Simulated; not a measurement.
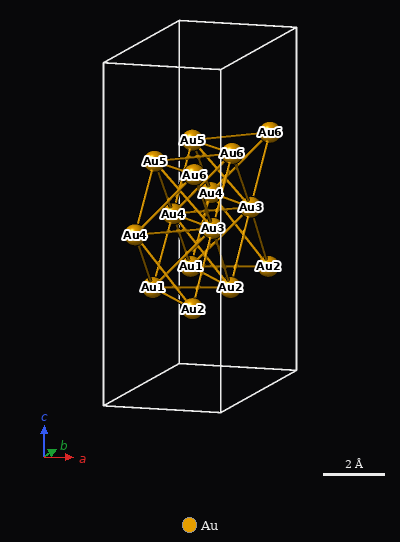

*The structure as given in the input (ball-and-stick view of the 1 × 2 repeat of the cell, with the vacuum cut short, seen slightly off an axis; atoms are numbered from 1 in the order of the input).*

**Run report: Au, single-point calculation**

- system: Au (slab, 6 atoms in the cell)
- method: DFT PBE, scalar-relativistic, plane waves, PAW, no spin polarisation

The structure derives from an entry of the Crystallography Open Database. It belongs to a series of runs on one base structure; here: the film alone at its places in the stack. Figures and captions count atoms from 1; the log counts them from 0 in places.

Input file:
```yaml
crystal:
  lattice:
    - [4.0626003623, 0.0, 0.0]
    - [0.0, 4.0626003623, 0.0]
    - [0.0, 0.0, 29.1368754995]
  atoms:
    - { symbol: Au, position: [0.2585102646, 0.5, 0.5846283143] }
    - { symbol: Au, position: [-0.2406751424, 0.0, 0.5763892489] }
    - { symbol: Au, position: [0.7695999292, 0.5, 0.6566597669] }
    - { symbol: Au, position: [0.268988698, 0.0, 0.6573898559] }
    - { symbol: Au, position: [0.2737474803, 0.5, 0.7298847728] }
    - { symbol: Au, position: [0.7737230478, 0.0, 0.7306750176] }
basis:
  ecutwfc: 420
kpoints:
  mp_grid: { grid: [9, 9, 1] }
hamiltonian:
  xc: pbe
scf:
  occupations: { method: gaussian, width: 0.1 }
output:
  forces: true
  stress: true
  eigenvalues: true
  write_density: true
  write_potential: true
  elf: true
  volumetric_format: npy
efield:
  axis: 3
  dipole_correction: true
  ramp_width: 0.04
```

Machine: 4 threads of AMD EPYC (Zen 5), 32 GiB of memory available, shared host.

Run as:
```bash
dft run input.yaml --threads 4 --pin off --max-ram 10240MiB --backend cpu --events-out ev --progress --plain --runs-dir out
```

The program's output:
```
Engine: dft, x86_64-unknown-linux-gnu
Pseudopotentials: kind: paw
Pseudopotential: Au, paw, valence charge 19, recommended cutoff 420 eV (normal), Au.paw
Functional definition: PBE
  parameter kappa = 0.804
  parameter beta = 0.06672455060314922
  exchange = pbe_x(kappa = kappa, mu = beta*pi^2/3)
  correlation = pbe_c(beta = beta)
Crystal: 6 atoms, lattice volume = 480.896 Å³
Basis set: ecut = 420 eV, 9417 PW (Γ), exchange–correlation on 60×60×400 points (8 copies of the dense FFT grid, shifted against one another)
Bands: 69, of which v1, the nominal top of the filled ones, is band 57 counted from 1 (56 counted from 0)
Symmetry: 2 space group operations
Space group: Pm (ITA 6), of the structure as read, at distance tolerance 7.8e-5 Å
k-points: 25 of 81 (time reversal used)
Non-local potential: Au, projectors of the file, l = 0: 3, l = 1: 2, l = 2: 2, l = 3: 1
PAW form: soft (Blöchl's): semilocal exchange-correlation on the pseudo side does not see the compensation charge
PAW one-centre angular grid: Au, 590 points (default); XC on 64 Gauss nodes
Initial density: superposition of atomic densities (neutral atoms: chi_scale 0, normalization atom), corrected by the library's trained network
Initial wavefunctions: pseudopotential atomic-orbital guess
Functional: x = pbe(κ = 0.804, μ = 0.2195149727645171), c = pbe(β = 0.06672455060314922)
SCF iter   1: F=—  HF=-78894.140965 eV  |F-HF|=—  |Δ(HF+E_count)|=         —  Δρ=1.96e-3  dr2=1.37e-1  ethr=1.77e-3  p=0.003 e·Å  D=1.21e-3 V/Å  ΔV_dip=-0.04 eV  dr2_dipole=7.41e-4  V_vac-E_F(+/−)=4.96/4.99 eV  ⟨swp⟩=8.2  Hψ=7617  notcnv=0  defer=28
efield: sawtooth ramp at fractional position 0.1335 (placed from the atoms, in the widest stretch of the axis that holds none; the zero of the levels goes with the place), width 0.0400; the density the first Hamiltonian is built on has a dipole p = 0.003 e·Å; the dipole correction subtracts the counter field D = 1.21e-3 V/Å, which shifts the + side's vacuum level by -0.04 eV against the − side's; the planar-averaged density in the ramp window peaks in size at 7.6e-6 e/Å³
preconditioner: auto → LDOS  [metal: Δε(μ)=0.046 eV  Ē_g=8.155 eV  σ=0.100 eV  W_gap=0.25  n_scr=70 (ndim 8)  ℏωp=13.8 eV  f_vac=0.722  D(μ)=2.36/eV (n_scr^D=8)  β→1.0]
SCF iter   2: F=—  HF=-78894.160197 eV  |F-HF|=—  |Δ(HF+E_count)|=   1.92e-2  Δρ=2.38e-3  dr2=1.02e-1  ethr=1.20e-4  p=0.005 e·Å  D=1.76e-3 V/Å  ΔV_dip=-0.05 eV  dr2_dipole=2.82e-6  V_vac-E_F(+/−)=5.40/5.45 eV  ⟨swp⟩=2.6  Hψ=3314  notcnv=0  defer=145
SCF iter   3: F=—  HF=-78894.141493 eV  |F-HF|=—  |Δ(HF+E_count)|=   1.87e-2  Δρ=6.08e-4  dr2=3.90e-3  ethr=8.94e-5  p=0.005 e·Å  D=1.73e-3 V/Å  ΔV_dip=-0.05 eV  dr2_dipole=2.33e-5  V_vac-E_F(+/−)=5.29/5.34 eV  ⟨swp⟩=2.0  Hψ=2349  notcnv=0  defer=145
SCF iter   4: F=—  HF=-78894.140916 eV  |F-HF|=—  |Δ(HF+E_count)|=   5.77e-4  Δρ=1.59e-4  dr2=1.38e-4  ethr=3.42e-6  p=0.005 e·Å  D=1.77e-3 V/Å  ΔV_dip=-0.05 eV  dr2_dipole=6.51e-6  V_vac-E_F(+/−)=5.28/5.33 eV  ⟨swp⟩=2.1  Hψ=2493  notcnv=0  defer=145
SCF iter   5: F=—  HF=-78894.140920 eV  |F-HF|=—  |Δ(HF+E_count)|=   4.74e-6  Δρ=5.07e-5  dr2=1.71e-5  ethr=1.21e-7  p=0.005 e·Å  D=1.85e-3 V/Å  ΔV_dip=-0.05 eV  dr2_dipole=9.15e-7  V_vac-E_F(+/−)=5.28/5.33 eV  ⟨swp⟩=2.4  Hψ=2899  notcnv=0  defer=145
SCF iter   6: F=—  HF=-78894.140997 eV  |F-HF|=—  |Δ(HF+E_count)|=   7.68e-5  Δρ=1.05e-5  dr2=1.69e-6  ethr=1.50e-8  p=0.005 e·Å  D=1.85e-3 V/Å  ΔV_dip=-0.05 eV  dr2_dipole=3.15e-7  V_vac-E_F(+/−)=5.28/5.33 eV  ⟨swp⟩=2.2  Hψ=2697  notcnv=0  defer=131
SCF iter   7: F=—  HF=-78894.140999 eV  |F-HF|=—  |Δ(HF+E_count)|=   1.75e-6  Δρ=3.92e-6  dr2=1.52e-7  ethr=1.48e-9  p=0.005 e·Å  D=1.86e-3 V/Å  ΔV_dip=-0.05 eV  dr2_dipole=8.74e-10  V_vac-E_F(+/−)=5.27/5.33 eV  ⟨swp⟩=2.4  Hψ=2345  notcnv=0  defer=131
SCF iter   8: F=-78894.140999 eV  HF=-78894.140999 eV  |F-HF|=6.23e-8  |Δ(HF+E_count)|=   3.10e-8  Δρ=1.35e-6  dr2=1.88e-8  ethr=8.77e-11  p=0.005 e·Å  D=1.86e-3 V/Å  ΔV_dip=-0.05 eV  dr2_dipole=2.99e-9  V_vac-E_F(+/−)=5.28/5.33 eV  ⟨swp⟩=38.6  Hψ=16360  notcnv=0
SCF 1 converged in 8 iterations: F = -78894.140999 eV  dr2 = 1.88e-8
  greatest PAW one-centre occupation: 1.000 electrons in one spin orbital (limit 2), on the Au atom at site 2 (counted from 0), in its partial waves of l = 0
```

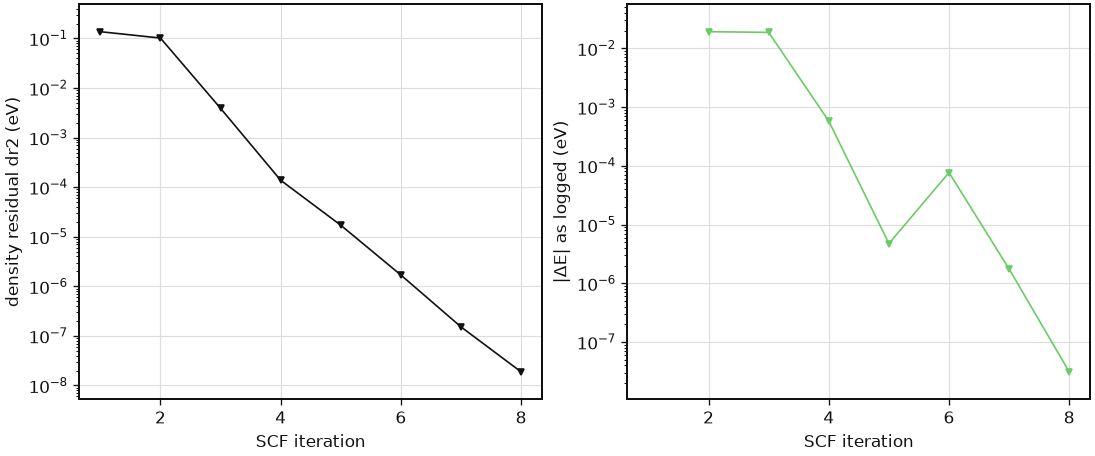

*Convergence of the self-consistent field: density residual dr2 and size of the energy change against the SCF iteration.*

The residual falls at every step.

```
WARN: The output density's exchange-correlation potential varies sharply where the density is thin. Do not read a vacuum level from v_tot or v_xc, or from such a field of the output density. On a cell that repeats whose density bears no net charge and no dipole along the vacuum's axis use v_es (v_loc + v_h of the components); under efield.dipole_correction with no amplitude use v_es + v_field, which holds any external_charges[].barrier, or the levels of the report's work_function block, which leave it out; under a non-zero efield.amplitude the vacuum is tilted and has no level; on a cell that repeats and bears such a dipole with no correction it is tilted too, and efield.dipole_correction with no amplitude gives each side of its ramp a level where efield: is served; in a cell that repeats whose density bears a net charge (total_charge, or a fill off its count) it is curved and has none; of a slab under crystal.periodic whose density bears no net charge use v_es, which has a level on each side, short of where the two are joined; of another it falls or rises all the way out and has none; of a slab beside external_charges read slab_vacuum_level instead, which it has where they leave it neutral. The grid or the basis barely resolves most such structure, and the values can differ between equally converged runs; as a rule a tighter scf.convergence.dr2_threshold does not remove it. Where the density itself ripples (under the LDA too) a higher basis.ecutwfc lessens it. The files hold the spikes' plane waves up to the density's cutoff. Files: v_tot_of_output_density and the like, and their columns of v_z.tsv (output.write_potential); v_xc_of_output_density and the like, and their columns of v_comp_z.tsv (output.write_potential_components). Measured: with its Gaussian average of σ = 0.25 Å subtracted twice, the exchange-correlation potential is over 0.1 eV at 1 of the grid points where the equally averaged density (valence and model cores) is under 1e-3 e/Å³, and 0.114 eV at the most among them, at an averaged density of 1.6e-9 e/Å³. The input density's (outcome.potential() and, of a run that writes arrays, v_tot and v_xc) is over 0.1 eV, so measured, at 77 points of its own thin density, 0.138 eV at the most. See output.write_potential in the manual, Limitations
SCF converged after 8 iterations
Free energy (F): -78894.140999 eV
Harris-Foulkes:  -78894.140999 eV  (|F-HF|=6.23e-8)
Internal energy: -78894.127560 eV  (E = F + TS)
E sigma→0 (E₀):  -78894.134280 eV
Entropy (-TS):   -0.013439 eV (-2.240 meV/atom)
Fermi energy:    0.139454 eV
Dipole field:    D = 0.001903 V/Å  (p = 0.005058 e·Å, saw-weighted, corrected)
Work function:   Φ+ = 5.2743 eV   Φ− = 5.3298 eV
Levels:          The Fermi level and band energies are counted from a zero that moves with the ramp; work functions are not
--- Per-component energies (eV) ---
  E_band       = -3496.647148
  E_kinetic    = 3622.987306
  E_local      = -223435.694268  (includes V_loc(G=0)·N_el)
  E_nonlocal   = 447.439267
  E_hartree    = 109842.059156
  E_xc         = -1361.787013
  E_vxc        = -1642.422372  (∫ρ·V_xc dr)
  E_paw        = -58242.142202  (= ΣΔE_a)
  E_vpaw       = -2173.078680  (= ΣTr[D̂ρ^β])
  E_aug_tail   = 0.008686  (compensation charges beyond the density's cutoff)
  E_efield     = 0.000005  (sawtooth field / dipole correction)
  E_vefield    = -0.015200  (∫n·V_field dr)
  E_ewald      = 90233.001503
  E_smearing   = -0.013439  (= −TS)
  E_closure    = -0.000000  (closes the sum)
  Σ components = -78894.140999   (vs F -78894.140999, Δ=0.00e0)
--- Forces (eV/Å), atoms counted from 1 ---
  atom   1  Au     0.05383236     0.00000000    -0.09227480
  atom   2  Au    -0.00879317     0.00000000     0.51349866
  atom   3  Au    -0.05310151     0.00000000    -0.17261124
  atom   4  Au     0.02779174     0.00000000    -0.24203215
  atom   5  Au    -0.00503521     0.00000000     0.00436802
  atom   6  Au    -0.01469489     0.00000000    -0.01092705
  max |Σ_I F_I| component: 2.14e-5 eV/Å
--- Stress (GPa, compression-positive) ---
       -1.457723       0.000000      -0.044730
        0.000000      -1.474203       0.000000
       -0.044730       0.000000      -0.342145
  P = ⅓ Tr σ = -1.0914 GPa (-10.914 kbar)
--- Band table (eV; the first three rows and the last of 25) ---
  k-point 0: bands = ["-104.9385", "-104.9297", "-104.6151", "-104.6061", "-104.5449", "-104.3403", "-56.4609", "-56.4605", "-56.3937", "-56.3641", "-56.3459", "-56.3452", "-56.1154", "-56.1147", "-56.0941", "-56.0924", "-56.0175", "-56.0048", "-55.9917", "-55.9911", "-55.9390", "-55.8180", "-55.8173", "-55.7259", "-8.1195", "-6.1707", "-5.9819", "-5.7861", "-5.6926", "-5.4626", "-5.3423", "-5.3399", "-4.8661", "-4.8134", "-4.4704", "-3.8167", "-3.8012", "-3.3805", "-3.3775", "-3.1462", "-3.1083", "-2.3952", "-2.3079", "-2.3065", "-2.2013", "-2.1800", "-2.1792", "-2.0995", "-1.8117", "-1.6429", "-1.5396", "-1.5354", "-1.4791", "-1.0985", "-0.8598", "-0.7523", "-0.7325", "1.4594", "3.2447", "3.2459", "5.0695", "5.3796", "5.5924", "5.8088", "5.9629", "6.0344", "6.0635", "6.2271", "6.4079"]
  k-point 1: bands = ["-104.9383", "-104.9299", "-104.6151", "-104.6060", "-104.5449", "-104.3403", "-56.4576", "-56.4574", "-56.3929", "-56.3652", "-56.3492", "-56.3487", "-56.1124", "-56.1118", "-56.0930", "-56.0913", "-56.0173", "-56.0049", "-55.9947", "-55.9941", "-55.9391", "-55.8192", "-55.8185", "-55.7259", "-7.9821", "-6.0506", "-5.8821", "-5.6995", "-5.6201", "-5.4046", "-5.3082", "-5.2998", "-4.8058", "-4.7319", "-4.4053", "-3.8291", "-3.8049", "-3.5341", "-3.4183", "-3.1160", "-2.9908", "-2.5597", "-2.4811", "-2.3428", "-2.1925", "-2.1685", "-2.1482", "-2.1104", "-1.8650", "-1.7957", "-1.5836", "-1.5676", "-1.5409", "-1.3304", "-0.9876", "-0.9120", "-0.6371", "1.7808", "2.1102", "3.6749", "4.1911", "5.1662", "5.4996", "5.5171", "5.7015", "6.3397", "6.3474", "6.6541", "7.3536"]
  k-point 2: bands = ["-104.9375", "-104.9307", "-104.6150", "-104.6059", "-104.5450", "-104.3403", "-56.4485", "-56.4481", "-56.3907", "-56.3682", "-56.3587", "-56.3586", "-56.1043", "-56.1037", "-56.0900", "-56.0885", "-56.0168", "-56.0055", "-56.0028", "-56.0018", "-55.9393", "-55.8225", "-55.8215", "-55.7259", "-7.5813", "-5.7193", "-5.6108", "-5.4604", "-5.4061", "-5.2576", "-5.2031", "-5.1748", "-4.6425", "-4.5032", "-4.2184", "-3.8902", "-3.7953", "-3.7168", "-3.5085", "-3.1632", "-2.8948", "-2.8322", "-2.7018", "-2.4534", "-2.2844", "-2.2516", "-2.2151", "-2.1634", "-2.0998", "-1.9252", "-1.9114", "-1.7835", "-1.6550", "-1.6115", "-1.4606", "-1.2841", "-0.1147", "0.3792", "2.3871", "2.6122", "4.3516", "4.6999", "5.4540", "5.8580", "6.0259", "6.6883", "6.9382", "7.1624", "7.8426"]
  k-point 24: bands = ["-104.9351", "-104.9331", "-104.6150", "-104.6058", "-104.5452", "-104.3403", "-56.4832", "-56.4571", "-56.3831", "-56.3811", "-56.3493", "-56.3269", "-56.1225", "-56.1195", "-56.0966", "-56.0946", "-56.0167", "-56.0040", "-55.9872", "-55.9837", "-55.9398", "-55.8162", "-55.8146", "-55.7261", "-6.0465", "-5.9423", "-5.8309", "-5.7933", "-4.8894", "-4.7312", "-4.3611", "-4.3509", "-4.1476", "-4.1398", "-4.0590", "-3.9871", "-3.8261", "-3.5148", "-3.4843", "-3.4701", "-3.2716", "-3.1784", "-2.9265", "-2.6579", "-2.4505", "-2.2447", "-2.2198", "-2.1732", "-1.9934", "-1.8503", "-1.8328", "-1.7663", "-1.7215", "-1.6769", "-0.5113", "0.0624", "0.5075", "0.6561", "0.8878", "1.6835", "2.4578", "2.9361", "3.1681", "3.5482", "5.5470", "6.1274", "7.0554", "7.6333", "8.4623"]
```

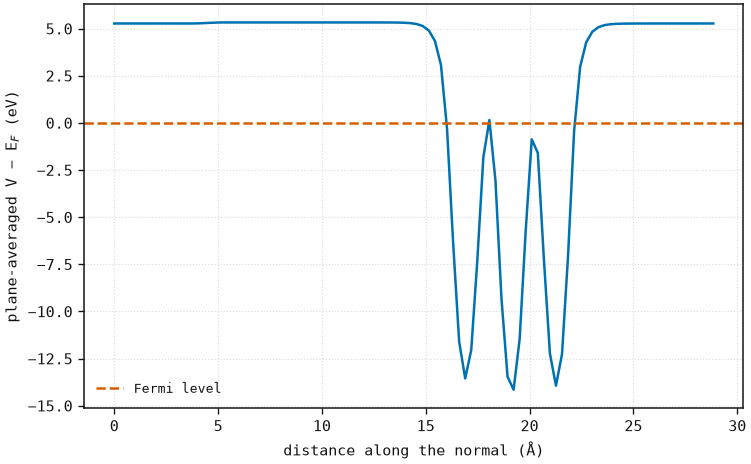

*Plane average of the electrostatic potential energy of an electron across the cell, from the Fermi level.*

The vacuum level lies 5.27 eV above the Fermi level on the upper side and 5.33 eV on the lower.

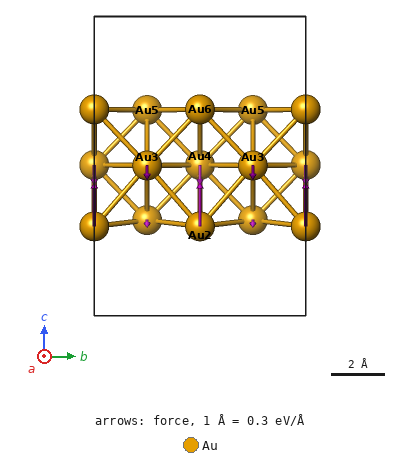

*Forces on the atoms as pink arrows (ball-and-stick view of the 1 × 2 repeat of the cell, with the vacuum cut short, along the a axis; atoms are numbered from 1 in the order of the input); the smallest are left out.*

The largest act on Au2 (0.51 eV/Å); Au4 (0.24 eV/Å); Au3 (0.18 eV/Å). The geometry is not a stationary point of this energy.

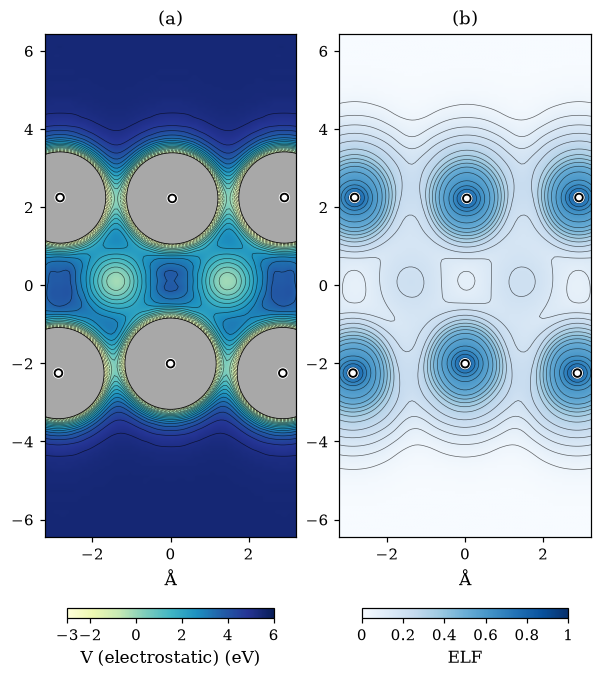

*(a) electrostatic potential energy of an electron; (b) ELF on the (110) plane of the calculation cell, a cut from vacuum to vacuum. Circles mark the nuclei in the plane (Au). Grey discs, where drawn, cover atomic cores.*

The section cuts through Au sites. Au–Au (2.88 Å): the ELF is about 0.25 at the midpoint (no localised pair between them). The strong features right at Au lie inside the PAW spheres (semicore, d or f shells) and say nothing about bonding. The fields are those of the smooth PAW valence density.

Summary:

| quantity | value |
| --- | --- |
| outcome | converged |
| electrons treated | 114 |
| free energy | −78894.1410 eV |
| work function, top face | 5.27 eV |
| work function, bottom face | 5.33 eV |
| Fermi energy | 0.139 eV |
| gap on the k-point mesh | none (metallic) |
| work function (upper face) | 5.27 eV |
| largest force (length of the vector) | 0.514 eV/Å |
| wall time | 7.2 s (CPU time 28 s) |
| peak memory | 1.4 GiB |

The program warns: the exchange-correlation potential is rough where the density is thin. Spin–orbit coupling is left out, which matters for Au.
